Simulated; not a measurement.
# Geometry relaxation of C$_{3}$H$_{11}$Al$_{2}$FO

- system: C$_{3}$H$_{11}$Al$_{2}$FO
- method: RKS PBE0-D4/def2-SVP

The input holds or restrains some coordinates. Figures and captions count atoms from 1; the log counts them from 0 in places.

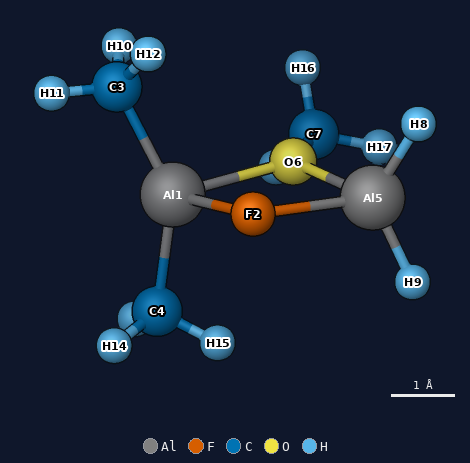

Figure 1. The input geometry (ball-and-stick view, seen at a tilt; atoms are numbered from 1 in the order of the input). Sticks mark near contacts. Bond lengths as drawn: Al–C 1.98 Å, Al–F 2.11 Å, Al–H 1.53 Å, Al–O 2.18 Å, C–H 1.09 to 1.10 Å and C–O 1.40 Å.

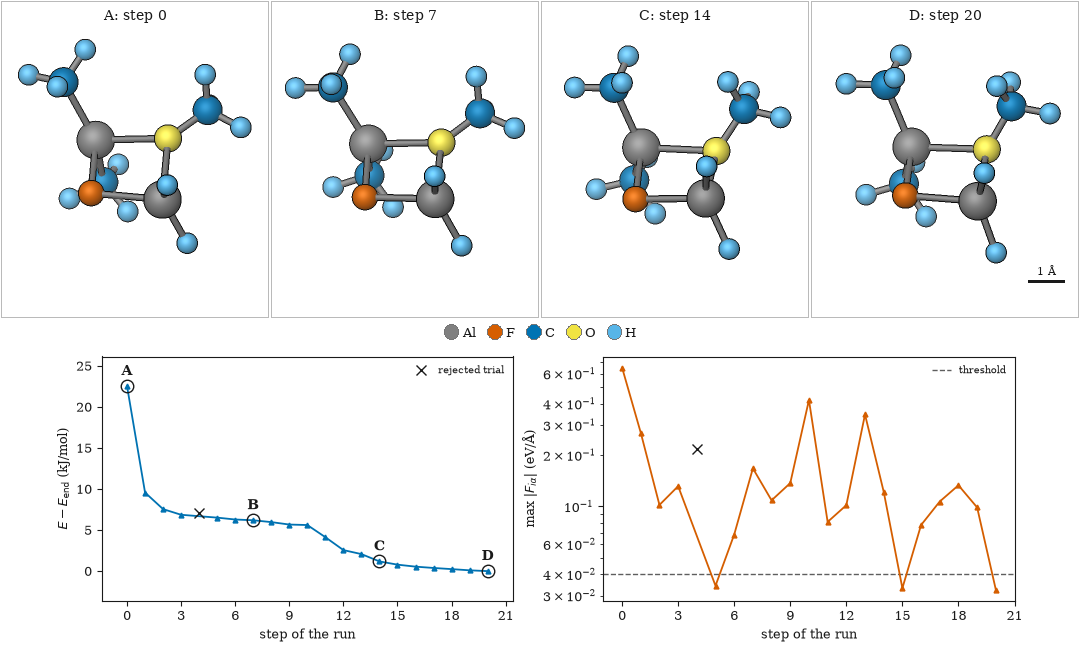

Figure 2. Frames of the restrained relaxation (ball-and-stick view, seen at a tilt) above the curves, on which the letters mark them (the first geometry is step 0 here and step 1 in the log).

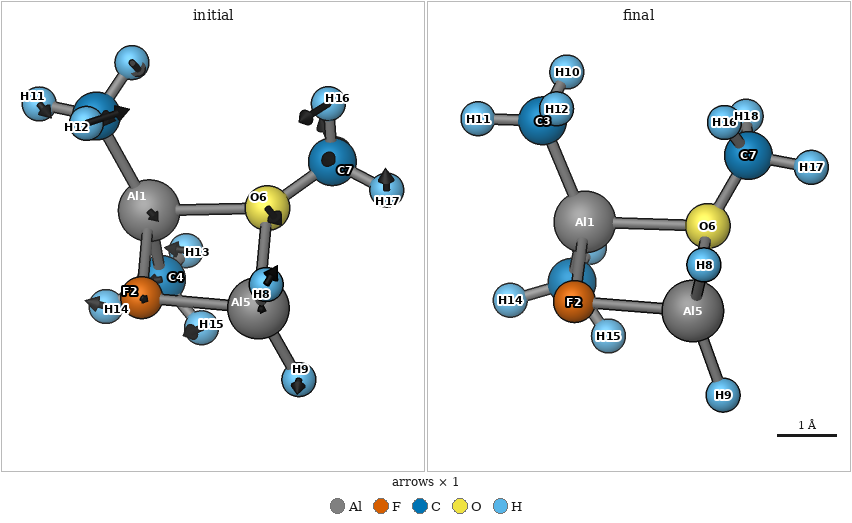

Figure 3. Before (left) and after (right) the restrained relaxation, at one scale (ball-and-stick view, seen at a tilt). The black arrows give the displacements, at true length. The largest move after the best rigid fit is that of H16, 0.93 Å. Largest moves by element: H 0.93 Å, O 0.48 Å, C 0.42 Å, Al 0.26 Å, F 0.14 Å. Distances before and after: Al5–H8 1.529 → 1.581 Å, Al1–C3 1.981 → 1.943 Å, C7–H16 1.094 → 1.108 Å, C3–H10 1.095 → 1.103 Å. Among the angles that change: C3–Al1–C4 145.3° → 131.9°, Al5–O6–C7 130.3° → 119.1°, Al1–O6–C7 130.0° → 119.7°. After 20 geometry steps the energy has fallen by 22.5 kJ/mol. The largest force component goes from 0.65 to 0.033 eV/Å. The line search rejected the trial step at point 4 (counted from 0) and went back. (Atoms are counted from 1 in the order of the input.)

The input that produced these results follows, with the program's output.

**The input**
```yaml
crystal:
  periodic: [false, false, false]
  atoms:
    - {symbol: Al, position_ang: [-0.937800, 0.151700, -0.583000]}
    - {symbol: F, position_ang: [-0.097300, 2.078800, -0.367600]}
    - {symbol: C, position_ang: [-0.621200, -0.375200, -2.465800]}
    - {symbol: C, position_ang: [-2.258100, 0.199800, 0.898000]}
    - {symbol: Al, position_ang: [1.607900, 1.754000, 0.831000]}
    - {symbol: O, position_ang: [0.939500, -0.281500, 0.440100]}
    - {symbol: C, position_ang: [1.472600, -1.503000, 0.856800]}
    - {symbol: H, position_ang: [2.904500, 2.103600, 0.100000]}
    - {symbol: H, position_ang: [1.309900, 2.108100, 2.292700]}
    - {symbol: H, position_ang: [-0.192500, -1.378800, -2.553100]}
    - {symbol: H, position_ang: [-1.526100, -0.363900, -3.078400]}
    - {symbol: H, position_ang: [0.094700, 0.312600, -2.930900]}
    - {symbol: H, position_ang: [-2.612200, -0.777300, 1.237000]}
    - {symbol: H, position_ang: [-3.148400, 0.784500, 0.649900]}
    - {symbol: H, position_ang: [-1.785400, 0.689800, 1.759000]}
    - {symbol: H, position_ang: [1.972700, -2.009900, 0.025800]}
    - {symbol: H, position_ang: [2.201200, -1.342400, 1.655900]}
    - {symbol: H, position_ang: [0.676000, -2.150900, 1.232500]}
basis:
  gaussian: {orbitals: def2-SVP}
hamiltonian: {xc: pbe0, dispersion: d4}
relax: {f_tol: 0.04, max_steps: 150, escape_saddle: false, constraints: [{distance: [0, 5]}, {distance: [1, 4]}, {distance: [0, 1]}, {distance: [4, 5]}]}
```

Launched with:
```bash
dft run in.yaml --threads 4 --pin off --events-out ev --progress --plain --max-ram 66560MiB --backend cuda --devices 0, --max-vram 37GiB
```

**Output**
```
Functional definition: PBE0
  name "PBE0"
  cite "Adamo & Barone, J. Chem. Phys. 110, 6158 (1999) doi:10.1063/1.478522"
  cite "Perdew, Burke & Ernzerhof, Phys. Rev. Lett. 77, 3865 (1996) doi:10.1103/PhysRevLett.77.3865"
  parent pbe
  parameter a = 0.25
  parameter kappa = 0.804
  parameter beta = 0.06672455060314922
  exchange = (1 - a)*pbe_x(kappa = kappa, mu = beta*pi^2/3) + a*exact_x
  correlation = pbe_c(beta = beta)
1707 factors; integrals over basis functions are off by at most 4.9e-4 eV
mean field evaluation 1: about -21213.4331 eV, gradient 7.6e1 eV
mean field evaluation 2: about -21205.4709 eV, gradient 9.8e1 eV
mean field evaluation 4: about -21226.4330 eV, gradient 3.4e0 eV
mean field evaluation 8: about -21226.4850 eV, gradient 4.9e-2 eV
mean field evaluation 16: about -21226.4850 eV, gradient 1.9e-5 eV
mean field -21226.48504868 eV, -780.0589377107 hartree, gradient 1.9e-5 eV, S^2 0.000000; 0 other end points of the search recorded, 0 dependent functions left out
the calculation of the forces begins
reference -21226.48508907 eV, -780.0589391949 hartree; 36, 36 occupied and 125, 125 virtual orbitals, 1707 factors
relax step   1: F+E_penalty+E_count = -21226.81418788 eV  Δ(F+E_penalty+E_count) = +0.000e0 eV  max|allowed force component| = 6.510e-1 eV/Å  Δτ_max = 0.0000 Å  (27 SCF iters, accepted)
  distance Al 0 - O 5 held at 2.181433 Å   reaction = +2.2350e0 eV/Å
  distance F 1 - Al 4 held at 2.109465 Å   reaction = +2.3247e0 eV/Å
  distance Al 0 - F 1 held at 2.113422 Å   reaction = +1.8479e0 eV/Å
  distance Al 4 - O 5 held at 2.177802 Å   reaction = +2.6868e0 eV/Å
these checks for a lower state are left out or cut short: starts, cluster_reference, orbital_swaps, neighbouring_geometries, increment
1707 factors; integrals over basis functions are off by at most 5.1e-4 eV
mean field -21226.62136800 eV, -780.0639473533 hartree, gradient 2.0e-5 eV, S^2 0.000000; 0 other end points of the search recorded, 0 dependent functions left out
[... from here on the field's lines of each further geometry are left out, up to the last ...]
relax step   2: F+E_penalty+E_count = -21226.94859613 eV  Δ(F+E_penalty+E_count) = -1.344e-1 eV  max|allowed force component| = 2.702e-1 eV/Å  Δτ_max = 0.1469 Å  (28 SCF iters, accepted)
relax step   3: F+E_penalty+E_count = -21226.96948725 eV  Δ(F+E_penalty+E_count) = -2.089e-2 eV  max|allowed force component| = 1.020e-1 eV/Å  Δτ_max = 0.0926 Å  (28 SCF iters, accepted)
relax step   4: F+E_penalty+E_count = -21226.97663293 eV  Δ(F+E_penalty+E_count) = -7.146e-3 eV  max|allowed force component| = 1.314e-1 eV/Å  Δτ_max = 0.0568 Å  (28 SCF iters, accepted)
relax step   5: F+E_penalty+E_count = -21226.97464532 eV  Δ(F+E_penalty+E_count) = +1.988e-3 eV  max|allowed force component| = 2.173e-1 eV/Å  Δτ_max = 0.0870 Å  (29 SCF iters, rejected (line search))
relax step   6: F+E_penalty+E_count = -21226.98022892 eV  Δ(F+E_penalty+E_count) = -3.596e-3 eV  max|allowed force component| = 3.425e-2 eV/Å  Δτ_max = 0.0431 Å  (30 SCF iters, accepted)
relax step   7: F+E_penalty+E_count = -21226.98259777 eV  Δ(F+E_penalty+E_count) = -2.369e-3 eV  max|allowed force component| = 6.835e-2 eV/Å  Δτ_max = 0.0755 Å  (28 SCF iters, accepted)
relax step   8: F+E_penalty+E_count = -21226.98356125 eV  Δ(F+E_penalty+E_count) = -9.635e-4 eV  max|allowed force component| = 1.671e-1 eV/Å  Δτ_max = 0.1144 Å  (28 SCF iters, accepted)
relax step   9: F+E_penalty+E_count = -21226.98587462 eV  Δ(F+E_penalty+E_count) = -2.313e-3 eV  max|allowed force component| = 1.085e-1 eV/Å  Δτ_max = 0.0350 Å  (30 SCF iters, accepted)
relax step  10: F+E_penalty+E_count = -21226.98896138 eV  Δ(F+E_penalty+E_count) = -3.087e-3 eV  max|allowed force component| = 1.369e-1 eV/Å  Δτ_max = 0.0782 Å  (28 SCF iters, accepted)
relax step  11: F+E_penalty+E_count = -21226.98957760 eV  Δ(F+E_penalty+E_count) = -6.162e-4 eV  max|allowed force component| = 4.201e-1 eV/Å  Δτ_max = 0.1955 Å  (28 SCF iters, accepted)
relax step  12: F+E_penalty+E_count = -21227.00492030 eV  Δ(F+E_penalty+E_count) = -1.534e-2 eV  max|allowed force component| = 8.106e-2 eV/Å  Δτ_max = 0.0459 Å  (30 SCF iters, accepted)
relax step  13: F+E_penalty+E_count = -21227.02121094 eV  Δ(F+E_penalty+E_count) = -1.629e-2 eV  max|allowed force component| = 1.016e-1 eV/Å  Δτ_max = 0.2000 Å  (28 SCF iters, accepted)
relax step  14: F+E_penalty+E_count = -21227.02626698 eV  Δ(F+E_penalty+E_count) = -5.056e-3 eV  max|allowed force component| = 3.457e-1 eV/Å  Δτ_max = 0.1953 Å  (28 SCF iters, accepted)
relax step  15: F+E_penalty+E_count = -21227.03551729 eV  Δ(F+E_penalty+E_count) = -9.250e-3 eV  max|allowed force component| = 1.219e-1 eV/Å  Δτ_max = 0.0468 Å  (29 SCF iters, accepted)
relax step  16: F+E_penalty+E_count = -21227.03959311 eV  Δ(F+E_penalty+E_count) = -4.076e-3 eV  max|allowed force component| = 3.315e-2 eV/Å  Δτ_max = 0.0899 Å  (29 SCF iters, accepted)
relax step  17: F+E_penalty+E_count = -21227.04210775 eV  Δ(F+E_penalty+E_count) = -2.515e-3 eV  max|allowed force component| = 7.772e-2 eV/Å  Δτ_max = 0.1288 Å  (28 SCF iters, accepted)
relax step  18: F+E_penalty+E_count = -21227.04376842 eV  Δ(F+E_penalty+E_count) = -1.661e-3 eV  max|allowed force component| = 1.068e-1 eV/Å  Δτ_max = 0.0852 Å  (28 SCF iters, accepted)
relax step  19: F+E_penalty+E_count = -21227.04521850 eV  Δ(F+E_penalty+E_count) = -1.450e-3 eV  max|allowed force component| = 1.330e-1 eV/Å  Δτ_max = 0.0774 Å  (29 SCF iters, accepted)
relax step  20: F+E_penalty+E_count = -21227.04674638 eV  Δ(F+E_penalty+E_count) = -1.528e-3 eV  max|allowed force component| = 9.858e-2 eV/Å  Δτ_max = 0.0549 Å  (29 SCF iters, accepted)
the calculation of the forces begins
reference -21226.71134632 eV, -780.0672539955 hartree; 36, 36 occupied and 125, 125 virtual orbitals, 1707 factors
relax step  21: F+E_penalty+E_count = -21227.04775088 eV  Δ(F+E_penalty+E_count) = -1.004e-3 eV  max|allowed force component| = 3.250e-2 eV/Å  Δτ_max = 0.0242 Å  (29 SCF iters, accepted)
  distance Al 0 - O 5 held at 2.181433 Å   reaction = +1.9927e0 eV/Å
  distance F 1 - Al 4 held at 2.109465 Å   reaction = +2.1175e0 eV/Å
  distance Al 0 - F 1 held at 2.113422 Å   reaction = +1.8687e0 eV/Å
  distance Al 4 - O 5 held at 2.177802 Å   reaction = +2.2545e0 eV/Å
1707 factors; integrals over basis functions are off by at most 4.5e-4 eV
mean field evaluation 160: about -21206.4680 eV, gradient 9.6e1 eV
mean field -21226.71130638 eV, -780.0672525278 hartree, gradient 1.9e-5 eV, S^2 0.000000; 1 other end points of the search recorded, 0 dependent functions left out
the calculation of the forces begins
reference -21226.71134632 eV, -780.0672539955 hartree; 36, 36 occupied and 125, 125 virtual orbitals, 1707 factors
Total energy: -21227.04779082 eV, -780.0796181027 hartree
Atom 0 at    -0.914186     0.199323    -0.337647 Å, force     2.382294     1.258430     1.189520 eV/Å
Atom 1 at    -0.010483     2.108980    -0.282112 Å, force     0.874021    -2.060892     1.212082 eV/Å
Atom 2 at    -0.593862    -0.576212    -2.090345 Å, force     0.005334     0.020193     0.010655 eV/Å
Atom 3 at    -2.502475     0.283338     0.772211 Å, force     0.004198     0.009283    -0.015216 eV/Å
Atom 4 at     1.651518     1.741413     0.963878 Å, force    -2.520738    -1.722260    -1.312919 eV/Å
Atom 5 at     0.815470    -0.268700     0.906498 Å, force    -0.703232     2.499027    -1.087079 eV/Å
Atom 6 at     1.648565    -1.345834     0.564157 Å, force     0.008592    -0.000932    -0.007704 eV/Å
Atom 7 at     2.966780     1.724211     0.086223 Å, force    -0.031277     0.007533     0.025382 eV/Å
Atom 8 at     1.364326     2.437166     2.349744 Å, force     0.002498    -0.014191    -0.032505 eV/Å
Atom 9 at    -0.662659    -1.676414    -2.065907 Å, force    -0.000106    -0.010529     0.000972 eV/Å
Atom 10 at    -1.329337    -0.221517    -2.831048 Å, force     0.000480    -0.001904     0.003561 eV/Å
Atom 11 at     0.408464    -0.311911    -2.464326 Å, force    -0.007738    -0.006243    -0.000457 eV/Å
Atom 12 at    -2.904531    -0.724252     0.968898 Å, force    -0.000479    -0.004236     0.002714 eV/Å
Atom 13 at    -3.302137     0.865364     0.284956 Å, force     0.002631     0.000211     0.003438 eV/Å
Atom 14 at    -2.287920     0.754120     1.744390 Å, force     0.006562    -0.000698    -0.005043 eV/Å
Atom 15 at     2.178838    -1.198098    -0.396995 Å, force    -0.015274     0.004215     0.024535 eV/Å
Atom 16 at     2.411332    -1.512625     1.345762 Å, force    -0.011517     0.006442    -0.013753 eV/Å
Atom 17 at     1.062299    -2.278353     0.481565 Å, force     0.003750     0.016554     0.001817 eV/Å
Dipole moment:     0.043538    -0.355981    -0.055749 e Å
```

**Trajectory as extended XYZ (Å, eV, eV/Å), 6 of the 21 frames kept, from step=1 to step=21**
```
18
Properties=species:S:1:pos:R:3:forces:R:3 step=1 energy=-21226.81419
Al   -0.9378    0.1517   -0.5830    2.6832   1.3220   1.3247
F    -0.0973    2.0788   -0.3676    1.0903  -1.9046   1.0129
C    -0.6212   -0.3752   -2.4658   -0.3289   0.1206   0.5490
C    -2.2581    0.1998    0.8980    0.2841  -0.0837  -0.5973
Al    1.6079    1.7540    0.8310   -2.8782  -2.2786  -1.8227
O     0.9395   -0.2815    0.4401   -1.0696   2.7658  -0.6000
C     1.4726   -1.5030    0.8568   -0.2522   0.6275  -0.2414
H     2.9045    2.1036    0.1000    0.5726   0.1513  -0.5069
H     1.3099    2.1081    2.2927   -0.2464   0.1764   0.6510
H    -0.1925   -1.3788   -2.5531    0.0877  -0.2600   0.1188
H    -1.5261   -0.3639   -3.0784   -0.2843   0.0217  -0.1731
H     0.0947    0.3126   -2.9309    0.1238   0.2035   0.0536
H    -2.6122   -0.7773    1.2370   -0.0343  -0.3300   0.0228
H    -3.1484    0.7845    0.6499   -0.2342   0.1767  -0.1393
H    -1.7854    0.6898    1.7590    0.1743   0.0636   0.0423
H     1.9727   -2.0099    0.0258    0.2294  -0.2856  -0.2142
H     2.2012   -1.3424    1.6559    0.2415  -0.1403   0.2942
H     0.6760   -2.1509    1.2325   -0.1588  -0.3463   0.2255
18
Properties=species:S:1:pos:R:3:forces:R:3 step=5 energy=-21226.97464 accepted=F
Al   -0.8455    0.2295   -0.5229    2.5775   1.4063   1.2048
F     0.0185    2.1446   -0.2943    0.9956  -2.0873   0.9614
C    -0.7105   -0.3124   -2.3874   -0.1349  -0.0506   0.0754
C    -2.3027    0.1215    0.7631   -0.0299  -0.1041  -0.2050
Al    1.7540    1.7792    0.8477   -2.6495  -1.8084  -1.5989
O     1.0129   -0.2419    0.5177   -1.0904   2.9253  -0.7081
C     1.5145   -1.4703    0.9204    0.0510  -0.2173   0.0459
H     3.0067    2.0681   -0.0601    0.0524  -0.0041   0.0075
H     1.4600    2.2270    2.3287    0.0313  -0.0112   0.0372
H    -0.4629   -1.3847   -2.4508    0.0154  -0.0385  -0.0267
H    -1.6658   -0.1706   -2.9195   -0.0050  -0.0029   0.0096
H     0.0623    0.2384   -2.9426    0.0704   0.0495   0.0568
H    -2.5926   -0.9307    0.9165   -0.0512  -0.0368   0.0372
H    -3.2027    0.6561    0.4150    0.0330  -0.0143  -0.0189
H    -2.0260    0.5353    1.7411    0.0880   0.0541   0.0815
H     1.9778   -2.0220    0.0805    0.0180  -0.0178  -0.0023
H     2.2841   -1.3562    1.7039    0.0138  -0.0180   0.0202
H     0.7180   -2.1109    1.3429    0.0147  -0.0241   0.0223
18
Properties=species:S:1:pos:R:3:forces:R:3 step=9 energy=-21226.98587
Al   -0.8552    0.2446   -0.4960    2.5085   1.2585   1.2751
F    -0.0037    2.1626   -0.2453    1.0527  -2.1253   0.8291
C    -0.6985   -0.2814   -2.3598   -0.0415  -0.0584  -0.0443
C    -2.3455    0.0624    0.7389    0.0047  -0.0236  -0.0509
Al    1.7907    1.7875    0.7982   -2.6814  -1.7616  -1.2992
O     0.9885   -0.2245    0.5715   -0.9145   2.6937  -0.7773
C     1.5086   -1.4615    0.9491    0.0183  -0.0149  -0.0105
H     3.0060    2.0358   -0.1808   -0.0368  -0.0313   0.0266
H     1.6118    2.2791    2.2891    0.0150  -0.0323  -0.0381
H    -0.5662   -1.3766   -2.4460   -0.0064   0.1085   0.0002
H    -1.6091   -0.0194   -2.9291    0.0908  -0.0183   0.0429
H     0.1617    0.1989   -2.8548   -0.0347  -0.0237   0.0347
H    -2.6116   -0.9997    0.8784    0.0069   0.0189   0.0085
H    -3.2484    0.5725    0.3635    0.0133   0.0020   0.0017
H    -2.1077    0.4814    1.7286    0.0135   0.0040   0.0041
H     1.9505   -2.0045    0.0919    0.0000  -0.0018  -0.0005
H     2.3002   -1.3497    1.7113   -0.0045   0.0006   0.0012
H     0.7278   -2.1075    1.3914   -0.0039   0.0050  -0.0035
18
Properties=species:S:1:pos:R:3:forces:R:3 step=13 energy=-21227.02121
Al   -0.8997    0.2280   -0.3857    2.3056   1.3533   1.4115
F    -0.0589    2.1582   -0.2014    1.0981  -2.1600   0.8593
C    -0.5824   -0.3618   -2.2076    0.0065  -0.0283   0.0184
C    -2.4744    0.1242    0.7436    0.0152  -0.0172  -0.0189
Al    1.7461    1.7561    0.8137   -2.8178  -1.6295  -0.9537
O     0.8311   -0.2195    0.8642   -0.6640   2.5597  -1.2772
C     1.5455   -1.4181    0.8015    0.1016  -0.0867   0.0295
H     2.9320    1.7707   -0.2277   -0.0029  -0.0365  -0.0044
H     1.6699    2.4358    2.2329   -0.0009  -0.0083   0.0004
H    -0.5788   -1.4606   -2.2921    0.0090  -0.0275   0.0064
H    -1.3742    0.0080   -2.8786   -0.0248   0.0173  -0.0197
H     0.3788    0.0084   -2.5954    0.0359   0.0042   0.0049
H    -2.7563   -0.9280    0.9175   -0.0136   0.0020  -0.0005
H    -3.3447    0.6255    0.2908   -0.0134   0.0066  -0.0055
H    -2.2899    0.5838    1.7272    0.0106   0.0078  -0.0147
H     1.9537   -1.6371   -0.2045   -0.0328   0.0449  -0.0157
H     2.3976   -1.4055    1.5046   -0.0030  -0.0084   0.0001
H     0.9044   -2.2682    1.0970   -0.0092   0.0066  -0.0203
18
Properties=species:S:1:pos:R:3:forces:R:3 step=17 energy=-21227.04211
Al   -0.9252    0.2116   -0.3223    2.3700   1.3010   1.2440
F    -0.0748    2.1416   -0.1861    1.0439  -2.1377   0.9527
C    -0.5456   -0.5023   -2.0891    0.0169  -0.0326  -0.0214
C    -2.5326    0.2234    0.7579   -0.0209   0.0146   0.0013
Al    1.6906    1.7418    0.8971   -2.7234  -1.6585  -1.0736
O     0.8092   -0.2496    0.9178   -0.6515   2.4652  -1.1938
C     1.6067   -1.3652    0.6173   -0.0046  -0.0338   0.0103
H     2.9115    1.7145   -0.1045   -0.0036  -0.0060   0.0136
H     1.5518    2.4391    2.3020    0.0040  -0.0019   0.0030
H    -0.6187   -1.6039   -2.0971   -0.0046   0.0269  -0.0042
H    -1.2525   -0.1256   -2.8471    0.0088  -0.0043   0.0188
H     0.4719   -0.2368   -2.4216   -0.0357   0.0059   0.0153
H    -2.9024   -0.7968    0.9545    0.0072   0.0135  -0.0051
H    -3.3439    0.7784    0.2577    0.0036  -0.0132   0.0126
H    -2.3438    0.7071    1.7291   -0.0106  -0.0066   0.0082
H     2.0585   -1.3205   -0.3946   -0.0314   0.0074   0.0700
H     2.4287   -1.4610    1.3498   -0.0108  -0.0176  -0.0378
H     1.0106   -2.2958    0.6791    0.0428   0.0777  -0.0139
18
Properties=species:S:1:pos:R:3:forces:R:3 step=21 energy=-21227.04775
Al   -0.9142    0.1993   -0.3376    2.3823   1.2584   1.1895
F    -0.0105    2.1090   -0.2821    0.8740  -2.0609   1.2121
C    -0.5939   -0.5762   -2.0903    0.0053   0.0202   0.0107
C    -2.5025    0.2833    0.7722    0.0042   0.0093  -0.0152
Al    1.6515    1.7414    0.9639   -2.5207  -1.7223  -1.3129
O     0.8155   -0.2687    0.9065   -0.7032   2.4990  -1.0871
C     1.6486   -1.3458    0.5642    0.0086  -0.0009  -0.0077
H     2.9668    1.7242    0.0862   -0.0313   0.0075   0.0254
H     1.3643    2.4372    2.3497    0.0025  -0.0142  -0.0325
H    -0.6627   -1.6764   -2.0659   -0.0001  -0.0105   0.0010
H    -1.3293   -0.2215   -2.8310    0.0005  -0.0019   0.0036
H     0.4085   -0.3119   -2.4643   -0.0077  -0.0062  -0.0005
H    -2.9045   -0.7243    0.9689   -0.0005  -0.0042   0.0027
H    -3.3021    0.8654    0.2850    0.0026   0.0002   0.0034
H    -2.2879    0.7541    1.7444    0.0066  -0.0007  -0.0050
H     2.1788   -1.1981   -0.3970   -0.0153   0.0042   0.0245
H     2.4113   -1.5126    1.3458   -0.0115   0.0064  -0.0138
H     1.0623   -2.2784    0.4816    0.0037   0.0166   0.0018
```

**Summary**

```csv
quantity,value
outcome,converged under the restraints of the input
total energy,−21227.0478 eV
mean-field energy,−21226.7113 eV
dispersion energy,−0.3364 eV
SCF solution under orbital rotations,stable
"largest force (length of the vector) at the end, held atoms and coordinates included",3.323 eV/Å
dipole moment,1.74 D
hardware,"4 CPU threads, shared host"
wall time,48 s (CPU time 66 s)
peak memory,0.9 GiB
```

Hardware used: one NVIDIA H100 GPU, with 4 threads of AMD EPYC 7R13. The machine and GPU were shared, and the program was a development build.
